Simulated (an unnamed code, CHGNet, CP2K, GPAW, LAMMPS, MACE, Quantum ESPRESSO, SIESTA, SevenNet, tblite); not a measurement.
## Quantum ESPRESSO on glassy 67SiO2-13Li2O-10Na2O-10SrO (mol %) (113 atoms): settings compared

How far do other settings of Quantum ESPRESSO move the forces in glassy 67SiO2-13Li2O-10Na2O-10SrO (mol %) (113 atoms)? One run of the same program serves as the yardstick.

Method: the method is named at each step, in Quantum ESPRESSO 7.5.

## Step 1: The starting structure

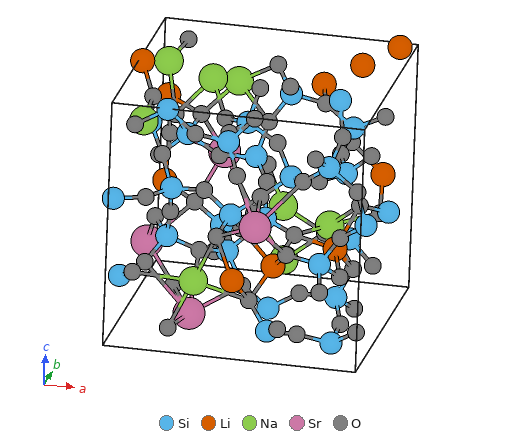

Start, viewed slightly off an axis; silicon blue, lithium orange, sodium green, strontium pink, oxygen grey. Bonds to atoms that aren't drawn are left out. Some periodic images of atoms are drawn too.

The cell holds 113 atoms: 26 Si, 10 Li, 8 Na, 4 Sr and 65 O. Its edges and angles: a = 11.372 Å, b = 11.372 Å, c = 11.372 Å, α = 90.0°, β = 90.0°, γ = 90.0°. 113 atoms (26 Si, 10 Li, 8 Na, 4 Sr, 65 O) placed at random at 2.59 g/cm³, melted at 4000 K for 10 ps at fixed volume with the Morse and Coulomb pair potential with partial charges (Pedone, Malavasi, Menziani, Cormack and Segre, J. Phys. Chem. B 110, 11780 (2006)). Quenched from 4000 K to 300 K at 25 K/ps and fixed volume, held 10 ps at zero pressure.

The yardstick, on the same geometry:

- method: Kohn-Sham DFT, PBE, SSSP efficiency 1.3.0 pseudopotentials, plane waves (Quantum ESPRESSO 7.5); sssp-pbe-1.3.0-efficiency, cutoffs 60/480 Ry, Γ point
- r.m.s. force component: 1.332 eV/Å
- longest force: 6.059 eV/Å
- pressure: 4.056 GPa
- gap (highest filled to lowest empty level): 2.883 eV
- time: 4.8 min on 4 MPI ranks of Arm Neoverse V2, shared host
- CPU time: 19 min

## Step 2: PBE, gbrv-1.5, 40/200 Ry

Method: Kohn-Sham DFT, PBE, GBRV 1.5 ultrasoft pseudopotentials, plane waves.

The input, pw.in:

```
&control
  calculation = 'scf'
  pseudo_dir = './pseudo'
  outdir = './tmp'
  disk_io = 'none'
  tprnfor = .true.
  tstress = .true.
/
&system
  ibrav = 0
  nat = 113
  ntyp = 5
  ecutwfc = 40
  ecutrho = 200
  nosym = .true.
  occupations = 'smearing'
  smearing = 'fd'
  degauss = 0.003675
/
&electrons
  conv_thr = 5.6e-07
  electron_maxstep = 100
  mixing_beta = 0.4
  mixing_mode = 'plain'
  diagonalization = 'david'
/
ATOMIC_SPECIES
Si 28.085 Si.upf
Li 6.940 Li.upf
Na 22.990 Na.upf
Sr 87.620 Sr.upf
O 15.999 O.upf
CELL_PARAMETERS angstrom
11.37190 0.00000 0.00000
0.00000 11.37190 0.00000
0.00000 0.00000 11.37190
ATOMIC_POSITIONS crystal
Si 0.44680 0.09179 0.85680
Si 0.84295 0.28718 0.00274
Si 0.98044 0.63761 0.43453
Si 0.61324 0.15505 0.07248
Si 0.00774 0.24206 0.20426
Si 0.16707 0.68803 0.65027
Si 0.52318 0.49979 0.40714
Si 0.27624 0.87924 0.21824
Si 0.80170 0.77872 0.71195
Si 0.54138 0.53098 0.02687
Si 0.56123 0.73130 0.84304
Si 0.43280 0.26039 0.49475
Si 0.44240 0.67771 0.58965
Si 0.21466 0.03130 0.98596
Si 0.99783 0.11111 0.56683
Si 0.77076 0.94277 0.19428
Si 0.65866 0.29718 0.66384
Si 0.83958 0.13300 0.77943
Si 0.14439 0.46303 0.30556
Si 0.18208 0.33165 0.55331
Si 0.80273 0.55173 0.09328
Si 0.46555 0.37111 0.84114
Si 0.83236 0.51518 0.62067
Si 0.06321 0.46763 0.76402
Si 0.35598 0.61158 0.21440
Si 0.81082 0.15818 0.36865
Li 0.02785 0.97135 0.34291
Li 0.59951 0.30275 0.28775
Li 0.81980 0.82136 0.95778
Li 0.92985 0.99549 0.98281
Li 0.90404 0.88410 0.49444
Li 0.00761 0.54019 0.98458
Li 0.81620 0.43355 0.33667
Li 0.64225 0.96658 0.80861
Li 0.04126 0.91556 0.71614
Li 0.48339 0.08337 0.29167
Na 0.32934 0.84985 0.82861
Na 0.52286 0.90098 0.09403
Na 0.27545 0.60580 0.92000
Na 0.74407 0.66975 0.34270
Na 0.30928 0.19342 0.23185
Na 0.08896 0.19928 0.86646
Na 0.06691 0.76526 0.91180
Na 0.53119 0.80580 0.35069
Sr 0.01314 0.73727 0.17248
Sr 0.26461 0.94548 0.49628
Sr 0.25951 0.38480 0.02574
Sr 0.58175 0.00776 0.54801
O 0.40664 0.12969 0.44840
O 0.87337 0.25853 0.28745
O 0.35942 0.45515 0.81594
O 0.16678 0.88061 0.30191
O 0.41966 0.23554 0.83954
O 0.07249 0.58252 0.33631
O 0.10660 0.20821 0.55021
O 0.32630 0.03499 0.89632
[... 53 atom lines left out ...]
O 0.30314 0.64613 0.59016
O 0.78195 0.64734 0.64864
O 0.42833 0.57042 0.09417
O 0.95888 0.11322 0.69874
K_POINTS gamma
```

On the command line:

```bash
$ OMP_NUM_THREADS=1 mpirun -np 4 pw.x -in pw.in > output.txt
```

Output:

```text
Program PWSCF
     gamma-point specific algorithms are used
     one sub-group per band group will be used
     scalapack distributed-memory algorithm (size of sub-group:  2*  2 procs)
     Parallelization info
     sticks:   dense  smooth     PW     G-vecs:    dense   smooth      PW
     Min        1836    1468    367               118528    84732   10592
     Max        1840    1470    370               118532    84739   10598
     Sum        7353    5877   1473               474121   338947   42379
     bravais-lattice index     =            0
     lattice parameter (alat)  =      21.4898  a.u.
     unit-cell volume          =    9924.2043 (a.u.)^3
     number of atoms/cell      =          113
     number of atomic types    =            5
     number of electrons       =       636.00
     number of Kohn-Sham states=          382
     kinetic-energy cutoff     =      40.0000  Ry
     charge density cutoff     =     200.0000  Ry
     scf convergence threshold =      5.6E-07
     mixing beta               =       0.4000
     number of iterations used =            8  plain     mixing
     Exchange-correlation= SLA  PW   PBE  PBE
                           (   1   4   3   4   0   0   0)
     crystal axes: (cart. coord. in units of alat)
               a(1) = (   1.000000   0.000000   0.000000 )
               a(2) = (   0.000000   1.000000   0.000000 )
               a(3) = (   0.000000   0.000000   1.000000 )
     reciprocal axes: (cart. coord. in units 2 pi/alat)
               b(1) = (  1.000000  0.000000  0.000000 )
               b(2) = (  0.000000  1.000000  0.000000 )
               b(3) = (  0.000000  0.000000  1.000000 )
     PseudoPot. # 1 for Si:
     Pseudo is Ultrasoft + core correction, Zval =  4.0
     PseudoPot. # 2 for Li:
     Pseudo is Ultrasoft, Zval =  3.0
     PseudoPot. # 3 for Na:
     Pseudo is Ultrasoft, Zval =  9.0
     PseudoPot. # 4 for Sr:
     Pseudo is Ultrasoft + core correction, Zval = 10.0
     PseudoPot. # 5 for O :
     Pseudo is Ultrasoft + core correction, Zval =  6.0
     atomic species   valence    mass     pseudopotential
     Si                4.00    28.08500     Si( 1.00)
     Li                3.00     6.94000     Li( 1.00)
     Na                9.00    22.99000     Na( 1.00)
     Sr               10.00    87.62000     Sr( 1.00)
     O                 6.00    15.99900     O ( 1.00)
     No symmetry found
   Cartesian axes
     number of k points=     1  Fermi-Dirac smearing, width (Ry)=  0.0037
                       cart. coord. in units 2pi/alat
        k(    1) = (   0.0000000   0.0000000   0.0000000), wk =   2.0000000
     Dense  grid:   237061 G-vectors     FFT dimensions: ( 100, 100, 100)
     Smooth grid:   169474 G-vectors     FFT dimensions: (  90,  90,  90)
     Check: negative core charge=   -0.000002
     Initial potential from superposition of free atoms
     starting charge     631.2901, renormalised to     636.0000
     negative rho (up, down):  2.573E-01 0.000E+00
     Starting wfcs are  506 randomized atomic wfcs
     Self-consistent Calculation
     iteration #  1     ecut=    40.00 Ry     beta= 0.40
     negative rho (up, down):  2.576E-01 0.000E+00
     total energy              =   -3542.23922261 Ry
     estimated scf accuracy    <      27.41934161 Ry
     iteration #  2     ecut=    40.00 Ry     beta= 0.40
     negative rho (up, down):  2.601E-01 0.000E+00
     total energy              =   -3548.11300334 Ry
     estimated scf accuracy    <       1.52178235 Ry
     iteration #  3     ecut=    40.00 Ry     beta= 0.40
     negative rho (up, down):  2.627E-01 0.000E+00
     total energy              =   -3548.22809223 Ry
     estimated scf accuracy    <       0.42300541 Ry
     iteration #  4     ecut=    40.00 Ry     beta= 0.40
     negative rho (up, down):  2.650E-01 0.000E+00
     total energy              =   -3548.25738564 Ry
     estimated scf accuracy    <       0.12515886 Ry
     iteration #  5     ecut=    40.00 Ry     beta= 0.40
     negative rho (up, down):  2.657E-01 0.000E+00
     total energy              =   -3548.27202242 Ry
     estimated scf accuracy    <       0.02141100 Ry
     iteration #  6     ecut=    40.00 Ry     beta= 0.40
[...]
total energy              =   -3548.27510811 Ry
     estimated scf accuracy    <       0.00231007 Ry
     iteration #  7     ecut=    40.00 Ry     beta= 0.40
[...]
total energy              =   -3548.27595517 Ry
     estimated scf accuracy    <       0.00033895 Ry
     iteration #  8     ecut=    40.00 Ry     beta= 0.40
[...]
total energy              =   -3548.27602011 Ry
     estimated scf accuracy    <       0.00002869 Ry
     iteration #  9     ecut=    40.00 Ry     beta= 0.40
[...]
total energy              =   -3548.27603011 Ry
     estimated scf accuracy    <       0.00000688 Ry
     iteration # 10     ecut=    40.00 Ry     beta= 0.40
[...]
total energy              =   -3548.27603169 Ry
     estimated scf accuracy    <       0.00000067 Ry
     iteration # 11     ecut=    40.00 Ry     beta= 0.40
     negative rho (up, down):  2.655E-01 0.000E+00
     End of self-consistent calculation
          k = 0.0000 0.0000 0.0000 ( 21190 PWs)   bands (ev):
   -47.1418 -46.5620 -46.4647 -46.2455 -46.1948 -45.9865 -45.8452 -45.8374
   -40.3034 -40.2437 -40.0723 -40.0099 -39.9895 -39.8088 -39.6058 -39.4936
   -39.4809 -39.1858 -30.4335 -30.0278 -30.0209 -28.5462 -19.1496 -19.0288
   -18.9985 -18.5820 -18.4807 -18.4408 -18.4221 -18.4011 -18.3698 -18.2715
   -18.2360 -18.2208 -18.1837 -18.1547 -18.0889 -17.9703 -17.9465 -17.9406
   -17.8848 -17.8389 -17.7886 -17.7880 -17.7336 -17.6669 -17.1035 -16.7187
[...]
11.1346  11.1529  11.2377  11.2847  11.2982  11.3517  11.3784  11.4211
    11.4792  11.5232  11.5747  11.6121  11.6405  11.7083  11.7475  11.7832
    11.8443  11.8824  11.9448  11.9656  11.9917  11.9996  12.1125  12.1395
    12.1558  12.2256  12.2707  12.3023  12.3685  12.3982
     the Fermi energy is     6.2766 ev
!    total energy              =   -3548.27603224 Ry
     estimated scf accuracy    <       0.00000008 Ry
     smearing contrib. (-TS)   =      -0.00000000 Ry
     internal energy E=F+TS    =   -3548.27603224 Ry
     The total energy is F=E-TS. E is the sum of the following terms:
     one-electron contribution =   -1867.68885393 Ry
     hartree contribution      =    1234.79230212 Ry
     xc contribution           =    -822.57805098 Ry
     ewald contribution        =   -2092.80142945 Ry
     convergence has been achieved in  11 iterations
     negative rho (up, down):  2.655E-01 0.000E+00
     Forces acting on atoms (cartesian axes, Ry/au):
     atom    1 type  1   force =     0.02715510    0.14125978   -0.02864120
     atom    2 type  1   force =     0.02543850   -0.00094653    0.03800018
     atom    3 type  1   force =     0.07871497   -0.06175873    0.13519531
     atom    4 type  1   force =    -0.04610348   -0.09376000    0.07182336
     atom    5 type  1   force =    -0.05818249   -0.00643937    0.17272486
     atom    6 type  1   force =     0.05416314   -0.20353444   -0.08129881
[...]
atom  111 type  5   force =    -0.01864696   -0.04885032   -0.00072815
     atom  112 type  5   force =    -0.11834575    0.04099163    0.05751678
     atom  113 type  5   force =    -0.02904606    0.01783306    0.13087877
     Total force =     0.939844     Total SCF correction =     0.000585
     Computing stress (Cartesian axis) and pressure
     negative rho (up, down):  2.655E-01 0.000E+00
          total   stress  (Ry/bohr**3)                   (kbar)     P=       40.68
   0.00025290  -0.00009000  -0.00001034           37.20      -13.24       -1.52
  -0.00009000   0.00017794   0.00001418          -13.24       26.18        2.09
  -0.00001034   0.00001418   0.00039874           -1.52        2.09       58.66
     Message from routine punch:
     Nothing written, as per user request (disk_io='none')
```

Elapsed: 2.3 min, on 4 MPI ranks of Arm Neoverse V2, shared host; peak memory 2.1 GiB; 9.1 min of CPU time.

Banners, paths, timers and routine set-up lines are dropped from the logs unmarked, and long logs keep their key lines alone; longer cuts are marked.

Numbers from this run, and their distance from the reference:

| Quantity | Value |
| --- | --- |
| r.m.s. force component | 1.312 eV/Å |
| r.m.s. difference of force components | 31.38 meV/Å |
| longest difference of force vectors | 127.6 meV/Å |
| force difference over r.m.s. force | 2.356 % |
| slope of forces against the reference's | 0.9849 |
| correlation of force components | 0.9998 |
| gap (highest filled to lowest empty level) | 2.898 eV |
| gap difference | 0.0149 eV |
| pressure | 4.068 GPa |
| pressure difference | 0.012 GPa |

Length of the force difference by element (eV/Å):

```csv
element,atoms,mean,most
Li,10,0.0041,0.0061
Na,8,0.0033,0.0059
O,65,0.048,0.13
Si,26,0.052,0.091
Sr,4,0.005,0.0078
```

Levels nearest the highest filled one (eV from it): -1.17, -1.15, -1.00, -0.93, -0.84, -0.69, -0.66, -0.55, -0.48, -0.35, -0.19, 0.00, 2.90, 3.90, 4.00, 4.11, 4.42, 4.53, 4.62, 4.75, 4.84, 4.93, 5.05, 5.13.

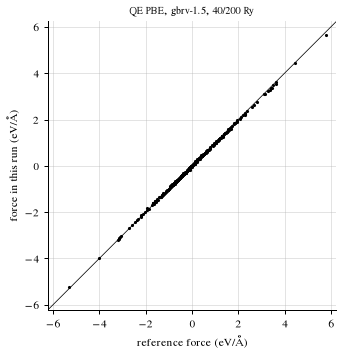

Force components against those of the reference; the line marks equality.

The surroundings of O93, picked at random, nearest first, numbered as they follow in the input and with coordinates relative to it.

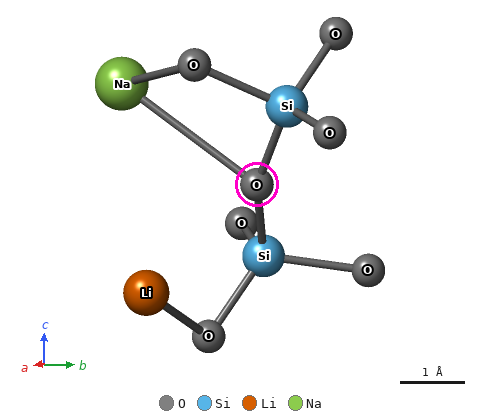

The atoms of the table, within 2.7 Å (arrows a, b, c point along x, y, z); some may hide others; the central atom is ringed.

| atom | x | y | z | distance (Å) | Fx | Fy | Fz (eV/Å) |
| --- | --- | --- | --- | --- | --- | --- | --- |
| O93 | 0.00 | 0.00 | 0.00 | 0.00 | 0.53 | -1.08 | 0.30 |
| Si1 | -1.11 | -0.10 | -1.17 | 1.62 | 0.70 | 3.63 | -0.74 |
| Si4 | 0.78 | 0.62 | 1.28 | 1.62 | -1.19 | -2.41 | 1.85 |
| O53 | -1.42 | 1.53 | -1.37 | 2.50 | -1.03 | -1.85 | -0.14 |
| Li34 | 1.11 | -1.52 | -1.72 | 2.55 | 0.60 | -0.11 | 0.39 |
| O90 | 1.52 | -0.73 | 1.93 | 2.56 | -0.40 | -0.20 | -0.41 |
| O88 | -0.53 | -0.84 | -2.45 | 2.64 | 0.42 | -0.61 | -0.85 |
| O59 | 1.95 | 1.56 | 0.93 | 2.67 | 1.85 | 1.92 | -0.87 |
| O56 | -2.49 | -0.75 | -0.72 | 2.69 | -0.77 | -1.92 | -0.59 |
| O89 | -0.18 | 1.19 | 2.42 | 2.70 | -1.25 | 0.12 | 0.71 |
| Na38 | -0.25 | -2.27 | 1.53 | 2.75 | 0.01 | -0.05 | -0.03 |

Forces lie 2.4 % from the reference's, at 0.48 times its CPU time.

## Step 3: Summary of results

| Quantity | Value |
| --- | --- |
| force difference from the reference | QE PBE, gbrv-1.5, 40/200 Ry, 2.4 % |
| its CPU time | 9.1 min |

**Reading.** PBE on plane waves or a grid with other potentials, cutoffs or grids differs from the reference by 2.4 % (QE PBE, gbrv-1.5, 40/200 Ry) of the r.m.s. force; this holds the reference's own error, so differences of a few per cent don't tell which side is nearer the exact PBE result. One electronic-structure run takes under half the reference's CPU time: QE PBE, gbrv-1.5, 40/200 Ry, at 2.4 % in 9.1 min against 19 min. PBE gaps agree with the reference's 2.88 eV within 0.015 eV. The reference's pressure holds the uncorrected Pulay stress of its 60 Ry basis, so small pressure differences, and their order, may be the reference's own error. The quench rate of 25 K/ps is many orders above laboratory rates, so the cell is likely richer in defects and strain than a real sample. The network of bonds at the start is that of the classical potential that made the cell, and needn't be the one that DFT or experiment would give. The reference's stress is far from hydrostatic: its diagonal is 3.7, 2.6, 5.8 GPa, compression counted positive. The electronic-structure runs sample only Γ, in a cell whose shortest periodic width is 11 Å.

[Also dropped from logs without a mark: logging warnings of Python, and SIESTA's first energy breakdown and zero terms.]

[Logs are printed without paths, hosts, clocks, repeated set-up lines and the standing remarks that a program may print on its own settings, such as how far it seeks lower states.]

[Hosts, paths, dates, database ids (printed as entryN), source tags and the programs' standing remarks are cut or masked in the printed files.]
